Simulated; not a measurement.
# Cubic BN: vibrational heat capacity

BN, cubic, space group F4̄3m (No. 216), a = 3.609 Å. The phonons behind the curve were computed with r²SCAN from the forces in 4 × 4 × 4 supercells with displaced atoms (a plane-wave cutoff of 500 eV and 12 × 12 × 12 k-points for the unit cell), at the computed lattice constants.

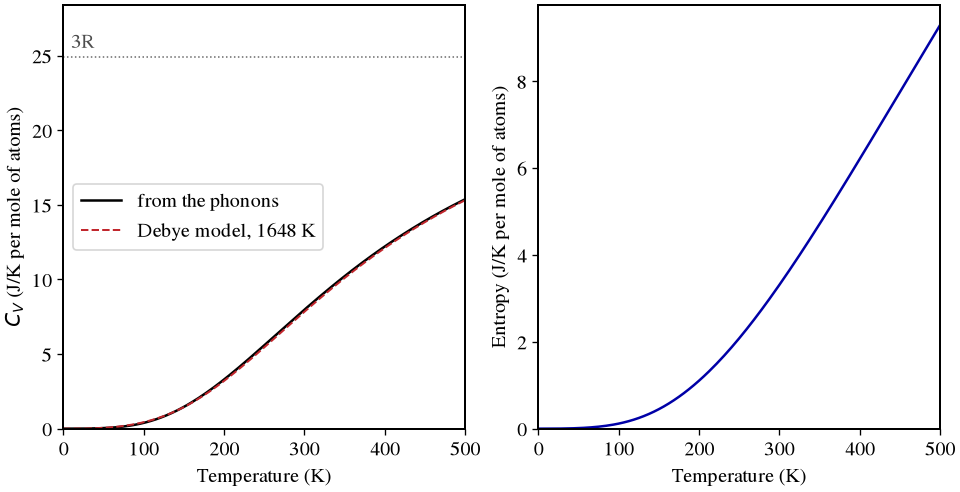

At 300 K the heat capacity is 8.0 J/K per mole of atoms, 32 % of the classical 3R = 24.9. It passes half of the classical value at 407 K. The highest phonon frequency is 1300 cm⁻¹, which corresponds to 1871 K: far below that temperature the stiffest modes are hardly excited. The dashed line is a Debye model with 1648 K, taken from the second moment of the spectrum. It departs most near 278 K, where it is 0.1 J/K lower than the sum over the computed modes. The vibrational entropy at 300 K is 3.3 J/K per mole of atoms. All of this is harmonic, at constant volume.

The run (finite-displacement phonons and thermal conductivity, r2SCAN, BN, 2 atoms in the unit cell, k-mesh 12×12×12, cutoff 500 eV, supercell 4×4×4, third-order supercell 4×4×4, dense mesh 29×29×29) took 6.5 min on 1 × NVIDIA GB200 (shared by up to 2 runs) with 18 threads of Arm Neoverse V2, shared host.
